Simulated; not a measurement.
# LaSi2Ni2: where the electrons are, part 3 of 3

For LaSi2Ni2 at its listed geometry, this session asks how the density differs from that of free atoms, which states sit where, where an added electron goes, how the functional moves the density, how compression changes the bonding charge and how the density follows a moved atom.

DFT PBE, scalar-relativistic, plane waves, PAW.

### Step 8. Moving Si2 by 0.15 Å

The COD entry's cell or inner coordinates are ideal or old and differ from later refinements, so a difference from it is no clean test against experiment.

The shift is (0.104, -0.101, -0.039) Å; all periodic copies of the atom move with it.

Input file input.yaml:

```yaml
crystal:
  lattice:
    - [4.103, 0.0, 0.0]
    - [0.0, 4.103, 0.0]
    - [-2.0515, -2.0515, 4.849]
  atoms:
    - { symbol: La, position: [0.0, 0.0, 0.0] }
    - { symbol: Si, position: [0.3963918024, 0.3464602092, 0.7419914286] }
    - { symbol: Si, position: [0.625, 0.625, 0.25] }
    - { symbol: Ni, position: [0.25, 0.75, 0.5] }
    - { symbol: Ni, position: [0.75, 0.25, 0.5] }
magnetization:
  spin_polarized: true
basis:
  ecutwfc: 500
  fft_grid_basis: typed
kpoints:
  mp_grid: { grid: [10, 10, 10] }
hamiltonian:
  xc: pbe
scf:
  occupations: { method: gaussian, width: 0.05 }
output:
  forces: true
  stress: true
  eigenvalues: true
  bader: true
  write_density: true
  volumetric_format: npy
  populations: true
```

Started as:

```bash
dft run input.yaml --threads 2 --pin off --max-ram 4096MiB --backend cpu --events-out ev --progress --plain --runs-dir out
```

The program printed:

```text
Warning: RAYON_NUM_THREADS=2 ignored (pool sized by the plan → 2); use --threads N
La: projections on atomic orbitals take those of the free atom [Kr 4d10] 4f0 5s2 5p6 5d1 6s2, of charge +0.00 (hamiltonian.pseudopotentials.projection_atoms); the dataset's partial waves leave at most 1.9e-5 of an orbital's norm unspanned inside its sphere
band count auto-derived: 35 (N_el = 55.0; filled up to band 28; 33 by the electrons, moments and atoms)
Engine: dft, aarch64-unknown-linux-gnu
Pseudopotentials: kind: paw
Pseudopotential: La, paw, valence charge 11, recommended cutoff 420 eV (normal), La.paw
Pseudopotential: Si, paw, valence charge 4, recommended cutoff 420 eV (normal), Si.paw
Pseudopotential: Ni, paw, valence charge 18, recommended cutoff 420 eV (normal), Ni.paw
Functional definition: PBE
  parameter kappa = 0.804
  parameter beta = 0.06672455060314922
  exchange = pbe_x(kappa = kappa, mu = beta*pi^2/3)
  correlation = pbe_c(beta = beta)
Crystal: 5 atoms, lattice volume = 81.631 Å³
Basis set: ecut = 500 eV, 2097 PW (Γ), exchange–correlation on 60×60×90 points (8 copies of the dense FFT grid, shifted against one another)
Bands: 35, of which v1, the nominal top of the filled ones, is band 28 counted from 1 (27 counted from 0)
Symmetry: 1 space group operations
Space group: P1 (ITA 1), of the structure as read, at distance tolerance 4.3e-5 Å
k-points: 504 of 1000 (time reversal used)
Non-local potential: La, projectors of the file, l = 0: 3, l = 1: 2, l = 2: 2, l = 3: 3
Non-local potential: Si, projectors of the file, l = 0: 2, l = 1: 2, l = 2: 2
Non-local potential: Ni, projectors of the file, l = 0: 3, l = 1: 2, l = 2: 3, l = 3: 1
PAW form: soft (Blöchl's): semilocal exchange-correlation on the pseudo side does not see the compensation charge
PAW one-centre angular grid: La, 590 points (default); XC on 64 Gauss nodes
PAW one-centre angular grid: Si, 110 points (default); XC on 64 Gauss nodes
PAW one-centre angular grid: Ni, 590 points (default); XC on 64 Gauss nodes
Initial density: superposition of atomic densities (chi_scale 0.1, normalization cell, long waves kept (reshape's long-wave potential 0.00 eV rms))
Initial wavefunctions: pseudopotential atomic-orbital guess
Functional: x = pbe(κ = 0.804, μ = 0.2195149727645171), c = pbe(β = 0.06672455060314922)
SCF iter   1: F=—  HF=-19205.343842 eV  |F-HF|=—  |Δ(HF+E_count)|=         —  Δρ=3.65e-2 (↑3.65e-2 ↓3.65e-2)  dr2=4.38e0  dr2_m=0.00e0  M=0.000 μB ∫|m|=0.000 μB  β_m=0.30  ethr=3.10e-3  ⟨swp⟩=5.9  Hψ=69938  notcnv=0
preconditioner: auto → Kerker (q_TF=auto, 2.555 Å⁻¹)  [metal: Δε(μ)=0.007 eV  Ē_g=6.790 eV  σ=0.050 eV  W_gap=0.07  n_scr=30 (ndim 8)  ℏωp=25.0 eV  f_vac=0.000  D(μ)=5.06/eV (n_scr^D=44)]
spin=Collinear: Kerker preconditioning applied to the charge; magnetization (m = ρ↑ − ρ↓) channel mixes plain (no charge-response kernel on spin).
SCF iter   2: F=—  HF=-19205.190943 eV  |F-HF|=—  |Δ(HF+E_count)|=   1.53e-1  Δρ=3.50e-2 (↑3.50e-2 ↓3.50e-2)  dr2=2.67e0  dr2_m=0.00e0  M=0.000 μB ∫|m|=0.000 μB  β_m=0.24  ethr=3.10e-3  ⟨swp⟩=2.8  Hψ=31441  notcnv=0  defer=1318
SCF iter   3: F=—  HF=-19201.951095 eV  |F-HF|=—  |Δ(HF+E_count)|=    3.24e0  Δρ=9.14e-2 (↑6.38e-2 ↓9.14e-2)  dr2=2.47e0  dr2_m=4.30e0  M=4.254 μB ∫|m|=4.254 μB  ethr=3.10e-3  ⟨swp⟩=2.1  Hψ=26793  notcnv=0  defer=1365
Mixer restart at iter 3: flushing history
SCF iter   4: F=—  HF=-19204.520507 eV  |F-HF|=—  |Δ(HF+E_count)|=         —  Δρ=3.84e-2 (↑3.84e-2 ↓3.32e-2)  dr2=5.24e-1  dr2_m=8.73e-1  M=1.476 μB ∫|m|=1.502 μB  β_m=0.24  ethr=3.10e-3  ⟨swp⟩=3.8  Hψ=64990  notcnv=0  defer=1611
SCF iter   5: F=—  HF=-19204.623234 eV  |F-HF|=—  |Δ(HF+E_count)|=   1.03e-1  Δρ=3.93e-2 (↑2.78e-2 ↓3.93e-2)  dr2=3.16e-1  dr2_m=7.84e-1  M=1.263 μB ∫|m|=1.291 μB  β_m=0.62  ethr=9.53e-4  ⟨swp⟩=2.0  Hψ=44174  notcnv=0  defer=2414
SCF iter   6: F=—  HF=-19204.827268 eV  |F-HF|=—  |Δ(HF+E_count)|=   2.04e-1  Δρ=2.49e-2 (↑2.49e-2 ↓1.35e-2)  dr2=2.16e-1  dr2_m=2.51e-1  M=0.934 μB ∫|m|=0.976 μB  β_m=0.81  ethr=5.75e-4  ⟨swp⟩=3.0  Hψ=57521  notcnv=0  defer=2384
SCF iter   7: F=—  HF=-19204.978070 eV  |F-HF|=—  |Δ(HF+E_count)|=   1.51e-1  Δρ=2.39e-2 (↑8.06e-3 ↓2.39e-2)  dr2=6.15e-1  dr2_m=4.96e-2  M=0.211 μB ∫|m|=0.286 μB  β_m=0.77  ethr=3.94e-4  ⟨swp⟩=3.2  Hψ=71041  notcnv=0  defer=2609
SCF iter   8: F=—  HF=-19204.920291 eV  |F-HF|=—  |Δ(HF+E_count)|=   5.78e-2  Δρ=7.03e-3 (↑7.03e-3 ↓4.19e-3)  dr2=2.46e-2  dr2_m=1.70e-2  M=0.188 μB ∫|m|=0.243 μB  β_m=0.88  ethr=3.94e-4  ⟨swp⟩=2.7  Hψ=53321  notcnv=0  defer=2650
SCF iter   9: F=—  HF=-19204.949941 eV  |F-HF|=—  |Δ(HF+E_count)|=   2.96e-2  Δρ=1.32e-2 (↑1.32e-2 ↓1.22e-2)  dr2=3.92e-1  dr2_m=4.83e-3  M=0.116 μB ∫|m|=0.151 μB  β_m=0.44  ethr=4.47e-5  ⟨swp⟩=2.2  Hψ=73237  notcnv=0  defer=2660  recentre
SCF iter  10: F=—  HF=-19204.927037 eV  |F-HF|=—  |Δ(HF+E_count)|=   2.29e-2  Δρ=4.18e-3 (↑4.18e-3 ↓1.98e-3)  dr2=2.07e-2  dr2_m=1.71e-3  M=0.030 μB ∫|m|=0.079 μB  β_m=0.67  ethr=4.47e-5  ⟨swp⟩=2.2  Hψ=65267  notcnv=0  defer=2659
SCF iter  11: F=—  HF=-19204.925897 eV  |F-HF|=—  |Δ(HF+E_count)|=   1.14e-3  Δρ=1.73e-3 (↑1.73e-3 ↓9.87e-4)  dr2=2.08e-3  dr2_m=6.97e-4  M=-0.047 μB ∫|m|=0.049 μB  β_m=0.81  ethr=3.77e-5  ⟨swp⟩=2.0  Hψ=43884  notcnv=0  defer=2661
SCF iter  12: F=—  HF=-19204.926239 eV  |F-HF|=—  |Δ(HF+E_count)|=   3.42e-4  Δρ=6.28e-4 (↑4.79e-4 ↓6.28e-4)  dr2=7.82e-4  dr2_m=8.51e-6  M=-0.002 μB ∫|m|=0.005 μB  β_m=0.90  ethr=3.79e-6  ⟨swp⟩=1.9  Hψ=39989  notcnv=0  defer=2658
Mixer restart at iter 12: flushing history
SCF iter  13: F=—  HF=-19204.926209 eV  |F-HF|=—  |Δ(HF+E_count)|=         —  Δρ=2.85e-4 (↑2.85e-4 ↓2.85e-4)  dr2=2.02e-4  dr2_m=0.00e0  M=0.000 μB ∫|m|=0.000 μB  β_m=0.90  ethr=1.42e-6  ⟨swp⟩=6.5  Hψ=48765  notcnv=0  defer=1118
SCF iter  14: F=—  HF=-19204.926510 eV  |F-HF|=—  |Δ(HF+E_count)|=   3.01e-4  Δρ=1.19e-3 (↑1.19e-3 ↓1.19e-3)  dr2=3.32e-3  dr2_m=0.00e0  M=0.000 μB ∫|m|=0.000 μB  β_m=0.54  ethr=3.67e-7  ⟨swp⟩=2.0  Hψ=35929  notcnv=0  defer=1168  recentre
SCF iter  15: F=—  HF=-19204.926192 eV  |F-HF|=—  |Δ(HF+E_count)|=   3.18e-4  Δρ=5.76e-5 (↑5.76e-5 ↓5.76e-5)  dr2=9.69e-6  dr2_m=0.00e0  M=0.000 μB ∫|m|=0.000 μB  β_m=0.63  ethr=3.67e-7  ⟨swp⟩=2.0  Hψ=30497  notcnv=0  defer=1168
SCF iter  16: F=—  HF=-19204.926193 eV  |F-HF|=—  |Δ(HF+E_count)|=   1.38e-6  Δρ=1.44e-4 (↑1.44e-4 ↓1.44e-4)  dr2=5.36e-5  dr2_m=0.00e0  M=0.000 μB ∫|m|=0.000 μB  β_m=0.63  ethr=1.76e-8  ⟨swp⟩=2.0  Hψ=22715  notcnv=0  defer=1168
SCF iter  17: F=—  HF=-19204.926189 eV  |F-HF|=—  |Δ(HF+E_count)|=   3.54e-6  Δρ=1.28e-5 (↑1.28e-5 ↓1.28e-5)  dr2=4.65e-7  dr2_m=0.00e0  M=0.000 μB ∫|m|=0.000 μB  β_m=0.72  ethr=1.76e-8  ⟨swp⟩=2.0  Hψ=22349  notcnv=0  defer=1168
iter 18 met the thresholds in force, and the SCF goes on: an eigenvalue changes by 0.59 meV, over its tolerance of 0.50 meV (output.eigenvalues, Limitations)
SCF iter  18: F=-19204.926189 eV  HF=-19204.926189 eV  |F-HF|=1.15e-8  |Δ(HF+E_count)|=   5.25e-8  Δρ=2.36e-6 (↑2.36e-6 ↓2.36e-6)  dr2=1.45e-8  dr2_m=0.00e0  M=0.000 μB ∫|m|=0.000 μB  β_m=0.75  ethr=1.82e-10  ⟨swp⟩=8.7  Hψ=90317  notcnv=0
iter 19 met the thresholds in force, and the SCF goes on: an eigenvalue changes by 0.66 meV, over its tolerance of 0.50 meV (output.eigenvalues, Limitations)
SCF iter  19: F=-19204.926189 eV  HF=-19204.926189 eV  |F-HF|=1.54e-8  |Δ(HF+E_count)|=  6.62e-10  Δρ=2.72e-6 (↑2.72e-6 ↓2.72e-6)  dr2=1.82e-8  dr2_m=0.00e0  M=0.000 μB ∫|m|=0.000 μB  β_m=1.00  ethr=2.63e-11  ⟨swp⟩=2.0  Hψ=49621  notcnv=0
Mixer restart at iter 19: flushing history
SCF iter  20: F=-19204.926188 eV  HF=-19204.926189 eV  |F-HF|=1.63e-6  |Δ(HF+E_count)|=   1.44e-7  Δρ=2.45e-5 (↑2.45e-5 ↓2.45e-5)  dr2=1.66e-6  dr2_m=0.00e0  M=0.000 μB ∫|m|=0.000 μB  β_m=1.00  ethr=2.63e-11  ⟨swp⟩=3.0  Hψ=33083  notcnv=0  κ⁻¹=1.0e0(r=1)
SCF iter  21: F=-19204.926189 eV  HF=-19204.926189 eV  |F-HF|=1.19e-8  |Δ(HF+E_count)|=   1.44e-7  Δρ=2.07e-6 (↑2.07e-6 ↓2.07e-6)  dr2=1.24e-8  dr2_m=0.00e0  M=0.000 μB ∫|m|=0.000 μB  ethr=2.63e-11  ⟨swp⟩=2.1  Hψ=65016  notcnv=0
SCF 1 converged in 21 iterations: F = -19204.926189 eV  dr2 = 1.24e-8
SCF converged after 21 iterations
an eigenvalue changed by more than its tolerance at an iteration that met the thresholds in force, so the SCF went on 2 times, its first undamped step at iteration 19: the last check found none over its tolerance
Magnetization: 0.0000 μB (27.5000 up, 27.5000 down)
Absolute magnetization: 0.0000 μB (∫|ρ↑−ρ↓|)
Spin contamination: 0.0000 ħ² per cell (⟨S²⟩ above its minimum at these occupations)
Per-site moments (μB) at R_I (Å): [(0.0, 1.2486510378215883), (0.0, 0.9387449775726772), (0.0, 0.9829453760185904), (0.0, 0.9400570647125289), (0.0, 0.9387449775726772)]
Free energy (F): -19204.926189 eV
Harris-Foulkes:  -19204.926189 eV  (|F-HF|=1.19e-8)
Internal energy: -19204.921028 eV  (E = F + TS)
E sigma→0 (E₀):  -19204.923609 eV
Entropy (-TS):   -0.005161 eV (-1.032 meV/atom)
Fermi energy:    13.158504 eV
--- Per-component energies (eV) ---
  E_band       = -697.357459
  E_kinetic    = 845.370830
  E_local      = -10149.979353  (includes V_loc(G=0)·N_el)
  E_nonlocal   = 1419.745411
  E_hartree    = 4389.319851
  E_xc         = -422.722705
  E_vxc        = -464.331849  (∫ρ·V_xc dr)
  E_paw        = -9705.177676  (= ΣΔE_a)
  E_vpaw       = -1126.801394  (= ΣTr[D̂ρ^β])
  E_aug_tail   = 0.000483  (compensation charges beyond the density's cutoff)
  E_ewald      = -5581.477871
  E_smearing   = -0.005161  (= −TS)
  E_closure    = 0.000000  (closes the sum)
  Σ components = -19204.926189   (vs F -19204.926189, Δ=0.00e0)
--- Forces (eV/Å), atoms counted from 1 ---
  atom   1  La     0.30424204    -0.29451619    -0.00919675
  atom   2  Si    -0.88995644     0.85846738    -0.34957161
  atom   3  Si     0.07389619    -0.07131728     0.68678272
  atom   4  Ni     0.01679695    -0.47690906    -0.16094263
  atom   5  Ni     0.49501416    -0.01573012    -0.16707133
  max |Σ_I F_I| component: 7.10e-6 eV/Å
--- Stress (GPa, compression-positive) ---
        0.878819      -0.032004      -0.316925
       -0.032004       0.857852       0.300722
       -0.316925       0.300722       0.561230
  P = ⅓ Tr σ = 0.7660 GPa (7.660 kbar)
--- Band table (eV; the first three rows and the last of 1008) ---
  k-point 0 ↑: bands = ["-89.9277", "-89.9252", "-50.3785", "-50.3756", "-50.3134", "-50.3108", "-50.2937", "-50.2923", "-18.5853", "-2.5041", "-2.2983", "-2.2881", "2.9125", "6.9340", "7.8777", "10.2534", "10.2878", "10.5161", "11.0128", "11.0588", "11.5032", "11.5071", "11.8003", "11.9188", "11.9409", "11.9440", "12.4398", "12.5850", "14.4308", "14.4425", "15.2008", "16.0733", "16.2689", "16.2726", "16.2777"]
  k-point 1 ↑: bands = ["-89.9277", "-89.9252", "-50.3785", "-50.3756", "-50.3134", "-50.3108", "-50.2937", "-50.2923", "-18.5851", "-2.5209", "-2.2986", "-2.2884", "2.9940", "6.5901", "8.2367", "10.2323", "10.2638", "10.5161", "10.9868", "11.0399", "11.3634", "11.3765", "11.9239", "11.9307", "12.0000", "12.0138", "12.4400", "12.7386", "14.5126", "14.5236", "15.2282", "16.0759", "16.2628", "16.2719", "16.2749"]
  k-point 2 ↑: bands = ["-89.9277", "-89.9252", "-50.3785", "-50.3756", "-50.3134", "-50.3108", "-50.2937", "-50.2923", "-18.5844", "-2.5639", "-2.2995", "-2.2891", "3.2252", "6.0436", "8.7769", "10.1797", "10.2070", "10.5188", "10.9024", "10.9779", "11.1402", "11.1642", "11.9281", "12.1218", "12.1471", "12.2862", "12.4406", "13.0403", "14.7419", "14.7517", "15.3053", "16.0832", "16.2175", "16.2693", "16.2808"]
  k-point 503 ↓: bands = ["-89.9267", "-89.9262", "-50.3811", "-50.3728", "-50.3203", "-50.3032", "-50.2984", "-50.2891", "-18.5286", "-2.7031", "-2.6825", "-2.4036", "4.3256", "6.6619", "8.1391", "8.7934", "10.0870", "10.8449", "10.8766", "10.8816", "11.1477", "11.1623", "11.4133", "11.6886", "11.7150", "11.9039", "12.6335", "12.7516", "12.7713", "15.5260", "15.7043", "15.9860", "16.1215", "16.1351", "16.2556"]
--- Löwdin populations: 5 sites ---
  site symbol       q [e]    m [muB]
     0     La     11.0243     0.0000
     1     Si      4.2949     0.0000
     2     Si      4.3038     0.0000
     3     Ni     17.4660     0.0000
     4     Ni     17.4661     0.0000
  spilling = 0.008089 (of n_electrons = 55.000000)
--- Bader charges: 5 sites ---
  site symbol  charge [e]  shift [e]    m [muB]
     0     La      1.4261     0.0000     0.0000
     1     Si     -0.2399     0.0062     0.0000
     2     Si     -0.3058     0.0065     0.0000
     3     Ni     -0.4398     0.0063     0.0000
     4     Ni     -0.4406     0.0063     0.0000
  estimated error of the sums over rays = 9.7e-4 e
```

It took 6.5 min on 2 threads of Arm Neoverse V1, shared host; peak memory 2.4 GiB.

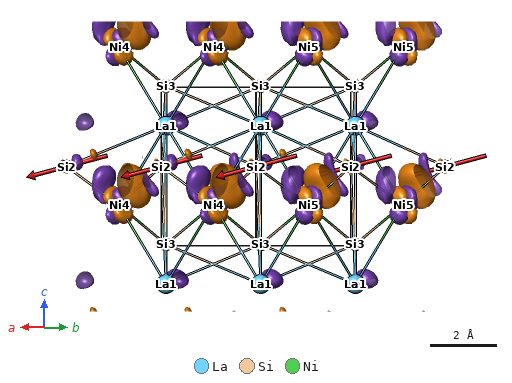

Si2 was moved by 0.15 Å roughly along [1 −1 0] (arrow, not to scale). Change of the density less the rigid motion of the neutral atom's own density: orange surfaces at +0.01 and purple ones at −0.01 e/Å³, in the cell of the calculation (origin moved) seen along [110].

Describe the electronic response.

About 0.10 e is rearranged in the cell. The largest gain outside the cores, 0.03 e/Å³, lies 1.0 Å from a Ni nucleus, and the largest loss, 0.02 e/Å³, 1.0 Å from a Ni nucleus.

How strongly is the atom pulled back?

The force on it changes by 1.32 eV/Å along the move, against it: a stiffness of about 8.8 eV/Å² for this sublattice shift.

### Step 9. Summary of results

This closing draws on all 3 parts.

| quantity | value |
| --- | --- |
| gap on the mesh | none (metal) |
| pressure | 0.2 GPa |
| Bader charges | La +1.43, Si -0.30, Ni -0.41 e |
| the states at the Fermi level | Ni 3d (50 %), Si 3p (20 %) and La 5d (20 %) |
| with r2SCAN | gap none (metal), -1.5 GPa, 1.9 min against 63 s |
| at 85 % volume | 29.6 GPa, gap none (metal), Bader La +1.29, Si -0.06, Ni -0.59 e |
| stiffness against the shift of Si2 | 8.8 eV/Å² |

Ni–Si (2.38 Å): Δρ is +0.05 e/Å³ at the midpoint. Si–Si (2.42 Å): Δρ is +0.09 e/Å³ at the midpoint, where it peaks: charge gathers in the bond, as in covalent bonding. In space (atomic cells sized by Bader volumes, not orbital character) the change of density that the added electron brings, screening included, divides as Si about 40 %, Ni about 35 % and La about 30 %; this need not match the band edge's orbital character. r2SCAN has more density 1.3 Å from a Si nucleus (up to 0.007 e/Å³) and less 1.6 Å from a La nucleus (by 0.006 e/Å³). Ni–Si goes from 2.38 to 2.26 Å with the volume, and the deformation density at its midpoint from +0.05 to +0.06 e/Å³. The runs treat La without spin-orbit coupling.
